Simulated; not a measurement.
# BH7OSi2: one molecule under many settings, part 2 of 2

Gaussian basis; the settings change from run to run.

**7. SVWN5/6-31G**

Set apart from the defaults: the search for lower states set to full.

Input file in.yaml:

```yaml
crystal:
  periodic: [false, false, false]
  atoms:
    - {symbol: B, position_ang: [-1.124560, 2.017278, 0.613935]}
    - {symbol: O, position_ang: [-0.022034, 1.325347, 0.269708]}
    - {symbol: Si, position_ang: [0.520745, -0.189732, 0.695958]}
    - {symbol: Si, position_ang: [0.587763, -1.540383, -1.214793]}
    - {symbol: H, position_ang: [-1.921011, 1.539473, 1.380285]}
    - {symbol: H, position_ang: [-1.278427, 3.105728, 0.135764]}
    - {symbol: H, position_ang: [1.877402, -0.023366, 1.278255]}
    - {symbol: H, position_ang: [-0.380715, -0.769145, 1.730313]}
    - {symbol: H, position_ang: [1.500819, -0.961020, -2.234949]}
    - {symbol: H, position_ang: [-0.774486, -1.668414, -1.798294]}
    - {symbol: H, position_ang: [1.079803, -2.892867, -0.835681]}
basis:
  gaussian: {orbitals: 6-31G}
hamiltonian: {xc: {name: SVWN5}}
scf: {lower_state_search: full}
output: {forces: true}
```

Started as:

```
> dft run in.yaml --threads 2 --pin off --events-out ev --progress --plain --max-ram 4352MiB
```

Standard output (excerpt; [...] marks lines left out):

```text
Functional definition: SVWN5
  name "SVWN5"
  cite "Dirac, Proc. Camb. Phil. Soc. 26, 376 (1930) doi:10.1017/S0305004100016108"
  cite "Slater, Phys. Rev. 81, 385 (1951) doi:10.1103/PhysRev.81.385"
  cite "Vosko, Wilk & Nusair, Can. J. Phys. 58, 1200 (1980) doi:10.1139/p80-159"
[...]
705 factors; integrals over basis functions are off by at most 2.3e-4 eV
[...]
mean field -18503.16954783 eV, -679.9789389840 hartree, gradient 3.2e-5 eV, S^2 0.000000; 0 other end points of the search recorded, 0 dependent functions left out
[...]
reference -18503.16958707 eV, -679.9789404260 hartree; 24, 24 occupied and 34, 34 virtual orbitals, 705 factors
Total energy: -18503.16958707 eV, -679.9789404260 hartree
Atom 0 at    -1.124560     2.017278     0.613935 Å, force    -0.309102     0.512344    -0.056911 eV/Å
Atom 1 at    -0.022034     1.325347     0.269708 Å, force    -0.474817     1.812548    -0.622432 eV/Å
Atom 2 at     0.520745    -0.189732     0.695958 Å, force     0.904926    -2.194831    -0.029028 eV/Å
Atom 3 at     0.587763    -1.540383    -1.214793 Å, force    -0.022148     0.304843     0.368335 eV/Å
Atom 4 at    -1.921011     1.539473     1.380285 Å, force    -0.166032    -0.160901     0.186713 eV/Å
Atom 5 at    -1.278427     3.105728     0.135764 Å, force    -0.029216     0.176251    -0.072761 eV/Å
Atom 6 at     1.877402    -0.023366     1.278255 Å, force     0.452606     0.056173     0.194061 eV/Å
Atom 7 at    -0.380715    -0.769145     1.730313 Å, force    -0.374004    -0.200717     0.399388 eV/Å
Atom 8 at     1.500819    -0.961020    -2.234949 Å, force     0.281301     0.174629    -0.310901 eV/Å
Atom 9 at    -0.774486    -1.668414    -1.798294 Å, force    -0.417528    -0.049549    -0.179278 eV/Å
Atom 10 at     1.079803    -2.892867    -0.835681 Å, force     0.154014    -0.430791     0.122814 eV/Å
Dipole moment:     0.103111    -0.359471     0.071935 e Å
```

Run time: 1.7 s. Hardware: 2 threads of Arm Neoverse N1, shared host.

Largest force 2.374 eV/Å, dipole 1.83 D.

**8. wB97/def2-TZVP**

Options: relativity set to scalar.

Changes to in.yaml since step 7:

```diff
@@ -15,5 +15,4 @@
 basis:
-  gaussian: {orbitals: 6-31G}
-hamiltonian: {xc: {name: SVWN5}}
-scf: {lower_state_search: full}
+  gaussian: {orbitals: def2-TZVP}
+hamiltonian: {xc: {name: wB97}, pseudopotentials: {relativity: scalar}}
 output: {forces: true}
```

Same command.

Standard output (excerpt; [...] marks lines left out):

```text
Functional definition: wB97
  name "wB97"
  cite "Chai & Head-Gordon, J. Chem. Phys. 128, 084106 (2008) doi:10.1063/1.2834918"
  cite "Becke, J. Chem. Phys. 107, 8554 (1997) doi:10.1063/1.475007"
[...]
  # The coefficients of nought are those of the uniform gas.
[...]
      + integral(e_c_pw_opposite_spin*poly(b97_u_opposite, 1, cos1, cos2, cos3, cos4))
1132 factors; their error is unknown
457 factors; integrals over basis functions are off by at most 2.0e-5 eV
[...]
mean field -18625.98537911 eV, -684.4923375360 hartree, gradient 1.5e-5 eV, S^2 0.000000; 0 other end points of the search recorded, 0 dependent functions left out
[...]
reference -18625.98536480 eV, -684.4923370100 hartree; 24, 24 occupied and 154, 154 virtual orbitals, 1132 factors
Total energy: -18625.98536480 eV, -684.4923370100 hartree
Relativity: scalar
[...]
Atom 1 at    -0.022034     1.325347     0.269708 Å, force     0.258855    -0.125682    -0.122449 eV/Å
Atom 2 at     0.520745    -0.189732     0.695958 Å, force     0.123881    -0.184629     0.057214 eV/Å
Atom 3 at     0.587763    -1.540383    -1.214793 Å, force     0.004978    -0.028005    -0.022546 eV/Å
Atom 4 at    -1.921011     1.539473     1.380285 Å, force    -0.030933    -0.035643     0.039427 eV/Å
Atom 5 at    -1.278427     3.105728     0.135764 Å, force    -0.023403     0.045894    -0.008841 eV/Å
Atom 6 at     1.877402    -0.023366     1.278255 Å, force    -0.085205    -0.024466    -0.030513 eV/Å
Atom 7 at    -0.380715    -0.769145     1.730313 Å, force     0.042013     0.043077    -0.060725 eV/Å
Atom 8 at     1.500819    -0.961020    -2.234949 Å, force    -0.056788    -0.030395     0.069250 eV/Å
Atom 9 at    -0.774486    -1.668414    -1.798294 Å, force     0.081481     0.011644     0.039469 eV/Å
Atom 10 at     1.079803    -2.892867    -0.835681 Å, force    -0.030387     0.081657    -0.022828 eV/Å
Dipole moment:     0.050598    -0.190315     0.040559 e Å
```

Run time: 16 s. Hardware: 2 threads of Arm Neoverse N1, shared host; peak memory 0.34 GiB.

Largest force 0.382 eV/Å, dipole 0.97 D.

**9. B2GP-PLYP/pcseg-2**

This run has a point charge of 1.00 e beside it.

Changes to in.yaml since step 8:

```diff
@@ -15,4 +15,4 @@
 basis:
-  gaussian: {orbitals: def2-TZVP}
-hamiltonian: {xc: {name: wB97}, pseudopotentials: {relativity: scalar}}
+  gaussian: {orbitals: pcseg-2, point_charges: [{charge: 1.00, position_ang: [6.162, -0.609, -0.910]}]}
+hamiltonian: {xc: {name: B2GP-PLYP}}
 output: {forces: true}
```

Launched as before.

Standard output (excerpt; [...] marks lines left out):

```text
Functional definition: B2GP-PLYP
  name "B2GP-PLYP"
  cite "Karton, Tarnopolsky, Lamère, Schatz & Martin, J. Phys. Chem. A 112, 12868 (2008) doi:10.1021/jp801805p"
  cite "Becke, Phys. Rev. A 38, 3098 (1988) doi:10.1103/PhysRevA.38.3098"
  cite "Lee, Yang & Parr, Phys. Rev. B 37, 785 (1988) doi:10.1103/PhysRevB.37.785"
[...]
1333 factors; integrals over basis functions are off by at most 9.5e-4 eV
[...]
mean field -18577.77857887 eV, -682.7207703028 hartree, gradient 3.3e-6 eV, S^2 0.000000; 0 other end points of the search recorded, 0 dependent functions left out
12 core orbitals not correlated: weight in the atoms' cores, before any rotation towards them, 1.000 or more for the frozen orbitals, at most 0.000 for the correlated occupied ones
reference -18577.77875396 eV, -682.7207767372 hartree; 12, 12 occupied and 202, 202 virtual orbitals, 1333 factors
[...]
Atom 1 at    -0.022034     1.325347     0.269708 Å, force     0.433373    -0.412467    -0.040842 eV/Å
Atom 2 at     0.520745    -0.189732     0.695958 Å, force    -0.314363     0.162913     0.212578 eV/Å
Atom 3 at     0.587763    -1.540383    -1.214793 Å, force    -0.257080    -0.180767    -0.130916 eV/Å
Atom 4 at    -1.921011     1.539473     1.380285 Å, force     0.191213     0.091029    -0.170908 eV/Å
Atom 5 at    -1.278427     3.105728     0.135764 Å, force     0.040548    -0.248623     0.107766 eV/Å
Atom 6 at     1.877402    -0.023366     1.278255 Å, force    -0.058696    -0.025820    -0.071624 eV/Å
Atom 7 at    -0.380715    -0.769145     1.730313 Å, force     0.223298     0.065942    -0.177301 eV/Å
Atom 8 at     1.500819    -0.961020    -2.234949 Å, force    -0.015872    -0.070641     0.118206 eV/Å
Atom 9 at    -0.774486    -1.668414    -1.798294 Å, force     0.277784     0.038415     0.086200 eV/Å
Atom 10 at     1.079803    -2.892867    -0.835681 Å, force     0.012338     0.194325    -0.069271 eV/Å
Dipole moment:    -0.207319    -0.179632     0.085633 e Å
```

Run time: 32 s. Hardware: 2 threads of Arm Neoverse N1, shared host; peak memory 0.69 GiB.

Largest force 0.648 eV/Å, dipole 1.38 D.

**10. HF/aug-cc-pVTZ**

Set apart from the defaults: atoms shaken by 0.08 Å.

Input file in.yaml:

```yaml
crystal:
  periodic: [false, false, false]
  atoms:
    - {symbol: B, position_ang: [-0.954715, 1.980655, 0.661702]}
    - {symbol: O, position_ang: [0.041084, 1.259412, 0.255561]}
    - {symbol: Si, position_ang: [0.384258, -0.225441, 0.651060]}
    - {symbol: Si, position_ang: [0.630374, -1.600557, -1.248115]}
    - {symbol: H, position_ang: [-1.930557, 1.525675, 1.362369]}
    - {symbol: H, position_ang: [-1.294939, 3.041208, 0.215599]}
    - {symbol: H, position_ang: [1.889059, 0.080060, 1.368319]}
    - {symbol: H, position_ang: [-0.434619, -0.781563, 1.688889]}
    - {symbol: H, position_ang: [1.432482, -0.952150, -2.241271]}
    - {symbol: H, position_ang: [-0.880973, -1.646475, -1.768284]}
    - {symbol: H, position_ang: [1.150905, -2.820555, -0.800586]}
basis:
  gaussian: {orbitals: aug-cc-pVTZ}
hamiltonian: {xc: {name: HF}}
```

The command is unchanged.

Standard output:

```text
Functional definition: HF
  name "HF"
  cite "Fock, Z. Phys. 61, 126 (1930) doi:10.1007/BF01340294"
  parent pbe
  exchange = exact_x
  correlation = 0
1845 factors; their error is unknown
mean field evaluation 1: about -18542.9885 eV, gradient 3.8e1 eV
mean field evaluation 2: about -18545.4312 eV, gradient 2.3e1 eV
mean field evaluation 4: about -18546.4015 eV, gradient 4.7e-1 eV
mean field evaluation 8: about -18546.8068 eV, gradient 5.3e-1 eV
mean field -18546.80697125 eV, -681.5825847161 hartree, gradient 1.3e-5 eV, S^2 0.000000; 0 other end points of the search recorded, 0 dependent functions left out
reference -18546.80697125 eV, -681.5825847161 hartree; 24, 24 occupied and 329, 329 virtual orbitals, 1845 factors
Total energy: -18546.80697125 eV, -681.5825847161 hartree
```

It took 8 s on 2 threads of Arm Neoverse N1, shared host; peak memory 0.87 GiB.

**11. All runs side by side**

```csv
level,charge,multiplicity,geometry,functions,energy (eV),time
r2SCAN/6-31G,0,1,relaxed,58,-18585.141,7.5 s
B3LYP5/x2c-TZVPPall,0,3,"relaxed, point charge",244,-18621.830,9.5 s
wB97X-V/pcseg-2,0,1,shaken,226,-18592.487,2 min
PBE0-DH/pcseg-2,0,1,relaxed,226,-18584.799,47 s
SPW92/def2-mTZVPP,0,1,relaxed,132,-18508.006,2.1 s
SVWN5/6-31G,0,1,relaxed,58,-18503.170,1.7 s
wB97/def2-TZVP,0,1,relaxed,178,-18625.985,16 s
B2GP-PLYP/pcseg-2,0,1,"relaxed, point charge",226,-18584.271,32 s
HF/aug-cc-pVTZ,0,1,shaken,353,-18546.807,8 s
```

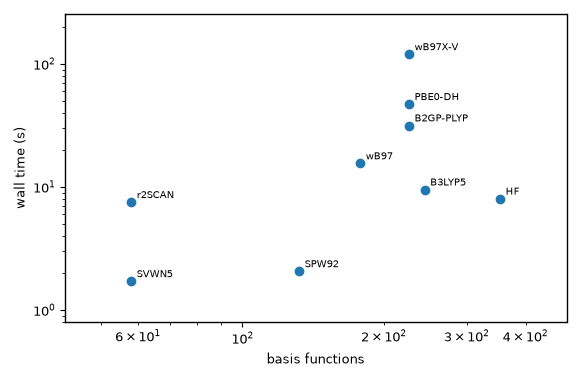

Wall time against the number of basis functions (shared host).

**12. Outcome**

What follows sums up all 2 parts.

| quantity | value |
| --- | --- |
| runs | 9 |
| quickest | SVWN5/6-31G, 1.7 s |
| slowest | wB97X-V/pcseg-2, 2 min |
| spread of total energies, same state and geometry | 122.8 eV |
| dipole, same state and geometry | 0.97 to 1.83 D |

In words: Run time spans a factor of 70, from SVWN5/6-31G to wB97X-V/pcseg-2. The jobs differ in tasks and options as well as level. Total energies at one charge and spin differ by 123 eV between levels, so only differences within one level mean anything. Some of these runs are scalar-relativistic and others not, which shifts the totals of all-electron atoms past neon by eV; core potentials, where a basis has them, take the core out of the total altogether. At the PBE0-D4/def2-TZVP geometry and in the same state, runs without warnings or point charges leave forces up to 2.46 eV/Å (r2SCAN/6-31G), against 3.0 eV/Å where the atoms were moved. At that geometry and state the dipole changes by 89 % between the lowest and highest value.
